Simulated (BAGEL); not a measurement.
# C2H3Br (SMILES C=CBr) at HF/aug-cc-pVDZ (density fitting with cc-pvqz-jkfit)

What is the vertical singlet–triplet gap of C2H3Br at HF/aug-cc-pVDZ (density fitting with cc-pvqz-jkfit)? 

The calculation is run with BAGEL 1.2.2.

4 further runs of the same task are left out: 2 that didn't finish, 2 set aside as unsound or not needed.

**Experimental background.**

From NIST CCCBDB, for the gas: dipole moment 1.42 D.

The runs below are set against these values where they give the same quantity.

### Step 1. The structure to begin with

The species is C2H3Br (6 atoms), meant as a singlet with charge 0. As SMILES, `C=CBr`. The coordinates come from a PBE0-D4/def2-TZVP relaxation.

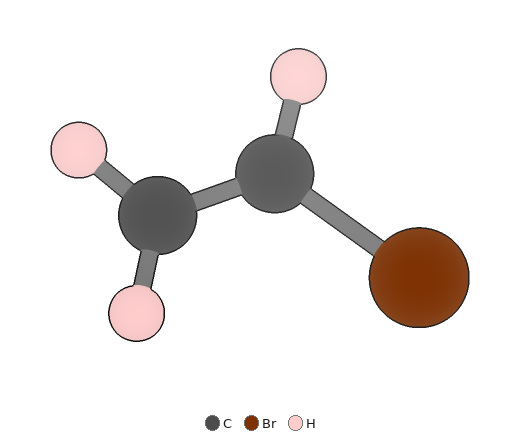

Viewed from a chosen angle; carbon dark grey, bromine brown, hydrogen pink.

### Step 2. The energy at HF/aug-cc-pVDZ (density fitting with cc-pvqz-jkfit)

Input file input.json:

```json
{ "bagel": [

{
  "title": "molecule",
  "basis": "aug-cc-pvdz.json",
  "df_basis": "cc-pvqz-jkfit",
  "angstrom": true,
  "geometry": [
    { "atom": "C", "xyz": [      -0.550460,       0.207600,      -0.473000 ] },
    { "atom": "C", "xyz": [       0.418150,       0.025740,       0.403150 ] },
    { "atom": "Br", "xyz": [       1.201850,      -1.649360,       0.746820 ] },
    { "atom": "H", "xyz": [      -0.963860,      -0.603240,      -1.059290 ] },
    { "atom": "H", "xyz": [      -0.955390,       1.202650,      -0.619610 ] },
    { "atom": "H", "xyz": [       0.849720,       0.816610,       1.001930 ] }
  ]
},

{ "title": "hf" },

{ "title": "print", "file": "orbitals.molden", "orbitals": true }

]}
```

The basis set aug-cc-pVDZ is read from a file made from the Basis Set Exchange's data (not shown).

On the command line:

```bash
$ BAGEL_NUM_THREADS=1 BAGEL input.json > input.out
```

The log of the run:

```text
* using 1 threads per process

  ===============================================================
  ===============================================================

  *** Geometry ***

  { "atom" : "C", "xyz" : [     -1.040219,      0.392307,     -0.893840 ] },
  { "atom" : "C", "xyz" : [      0.790189,      0.048642,      0.761843 ] },
  { "atom" : "Br", "xyz" : [      2.271167,     -3.116839,      1.411285 ] },
  { "atom" : "H", "xyz" : [     -1.821431,     -1.139958,     -2.001768 ] },
  { "atom" : "H", "xyz" : [     -1.805425,      2.272679,     -1.170893 ] },
  { "atom" : "H", "xyz" : [      1.605738,      1.543169,      1.893373 ] },

  Number of auxiliary basis functions:      583

  Since a DF basis is specified, we compute 2- and 3-index integrals:
    o Being stored without compression. Storage requirement is 0.055 GB

  Number of basis functions:      109
  Number of electrons      :       50

    * METHOD: MOLECULE                             0.42

  *** RHF ***

  === Nuclear Repulsion ===
   145.1867709474

      * DIIS with orbital gradients will be used.

  === RHF iteration (aug-cc-pvdz.json) ===
      0      -2649.69990068          0.01517021           0.13
      1      -2649.81681962          0.00844488           0.12
      2      -2649.84746642          0.00137745           0.12
      3      -2649.84913034          0.00027251           0.12
      4      -2649.84921354          0.00015241           0.12
      5      -2649.84923410          0.00005346           0.12
      6      -2649.84923732          0.00002324           0.12
      7      -2649.84923783          0.00000516           0.12
      8      -2649.84923786          0.00000216           0.12
      9      -2649.84923786          0.00000070           0.12
     10      -2649.84923786          0.00000025           0.12
     11      -2649.84923786          0.00000013           0.12
     12      -2649.84923786          0.00000003           0.12
     13      -2649.84923786          0.00000001           0.12
     14      -2649.84923786          0.00000000           0.12
    * SCF iteration converged.

    * Permanent dipole moment:
           (    0.330182,    -0.577285,     0.175493) a.u.

    * METHOD: HF                                   2.06

    * METHOD: PRINT                                0.03

  ===============================================================
```

Run time: 2.6 s. Hardware: 1 thread of Arm Neoverse V1, shared host; peak memory 0.17 GiB.

### Step 3. The triplet, same level

Input file hf.json:

```json
{ "bagel": [

{
  "title": "molecule",
  "basis": "aug-cc-pvdz.json",
  "df_basis": "cc-pvqz-jkfit",
  "angstrom": "true",
  "geometry": [
    { "atom": "C", "xyz": [      -0.550460,       0.207600,      -0.473000 ] },
    { "atom": "C", "xyz": [       0.418150,       0.025740,       0.403150 ] },
    { "atom": "Br", "xyz": [       1.201850,      -1.649360,       0.746820 ] },
    { "atom": "H", "xyz": [      -0.963860,      -0.603240,      -1.059290 ] },
    { "atom": "H", "xyz": [      -0.955390,       1.202650,      -0.619610 ] },
    { "atom": "H", "xyz": [       0.849720,       0.816610,       1.001930 ] }
  ]
},

{
  "title": "uhf",
  "nopen": 2
},

{
  "title": "print",
  "file": "orbitals.molden",
  "orbitals": "true"
}

]}
```

The basis set aug-cc-pVDZ is read from a file made from the Basis Set Exchange's data (not shown).

On the command line:

```bash
$ BAGEL_NUM_THREADS=1 BAGEL hf.json > hf.out
```

The log of the run:

```text
* using 1 threads per process

  ===============================================================
  ===============================================================

  *** Geometry ***

  { "atom" : "C", "xyz" : [     -1.040219,      0.392307,     -0.893840 ] },
  { "atom" : "C", "xyz" : [      0.790189,      0.048642,      0.761843 ] },
  { "atom" : "Br", "xyz" : [      2.271167,     -3.116839,      1.411285 ] },
  { "atom" : "H", "xyz" : [     -1.821431,     -1.139958,     -2.001768 ] },
  { "atom" : "H", "xyz" : [     -1.805425,      2.272679,     -1.170893 ] },
  { "atom" : "H", "xyz" : [      1.605738,      1.543169,      1.893373 ] },

  Number of auxiliary basis functions:      583

  Since a DF basis is specified, we compute 2- and 3-index integrals:
    o Being stored without compression. Storage requirement is 0.055 GB

  Number of basis functions:      109
  Number of electrons      :       50

    * METHOD: MOLECULE                             0.41

  *** Open-shell HF ***

  === Nuclear Repulsion ===
   145.1867709474

      * DIIS with orbital gradients will be used.

  === UHF iteration (aug-cc-pvdz.json) ===
      0      -2649.43429650          0.03956941           0.25
      1      -2649.57673193          0.03136050           0.26
      2      -2649.64530834          0.02097628           0.25
      3      -2649.71270165          0.00309445           0.25
      4      -2649.71941239          0.00181305           0.25
      5      -2649.72313992          0.00097499           0.25
      6      -2649.72440065          0.00024167           0.25
      7      -2649.72446184          0.00008206           0.26
      8      -2649.72447657          0.00003978           0.25
      9      -2649.72448050          0.00000940           0.26
     10      -2649.72448172          0.00000362           0.26
     11      -2649.72448239          0.00000209           0.25
     12      -2649.72448279          0.00000123           0.25
     13      -2649.72448289          0.00000058           0.25
     14      -2649.72448290          0.00000023           0.25
     15      -2649.72448290          0.00000010           0.27
     16      -2649.72448290          0.00000004           0.27
     17      -2649.72448290          0.00000001           0.27
     18      -2649.72448290          0.00000001           0.27
    * SCF iteration converged.

    * S^2 (UHF) is 2.0280

    * Permanent dipole moment:
           (    0.240891,    -0.565499,     0.093536) a.u.

    * METHOD: UHF                                  5.14

    * METHOD: PRINT                                0.03

  ===============================================================
```

It took 5.7 s on 1 thread of Arm Neoverse V1, shared host; peak memory 0.17 GiB.

### Step 4. What came out

Level: HF/aug-cc-pVDZ (density fitting with cc-pvqz-jkfit).

```
                                        quantity           value
                           singlet: total energy  -2649.84924 Eh
                          singlet: dipole moment          1.75 D
                            singlet: HOMO energy        -9.95 eV
                            singlet: LUMO energy         0.98 eV
                          singlet: HOMO–LUMO gap        10.93 eV
                           triplet: total energy  -2649.72448 Eh
                          triplet: dipole moment          1.58 D
                                   triplet: ⟨S²⟩           2.028
vertical energy of the triplet above the singlet        3.395 eV
```

What this shows: At this shape the triplet lies 3.39 eV (78 kcal/mol) above the singlet. At HF/aug-cc-pVDZ: Experiment gives 1.42 D for the dipole moment (NIST CCCBDB), so the computed value is 0.33 D (23 %) too high.
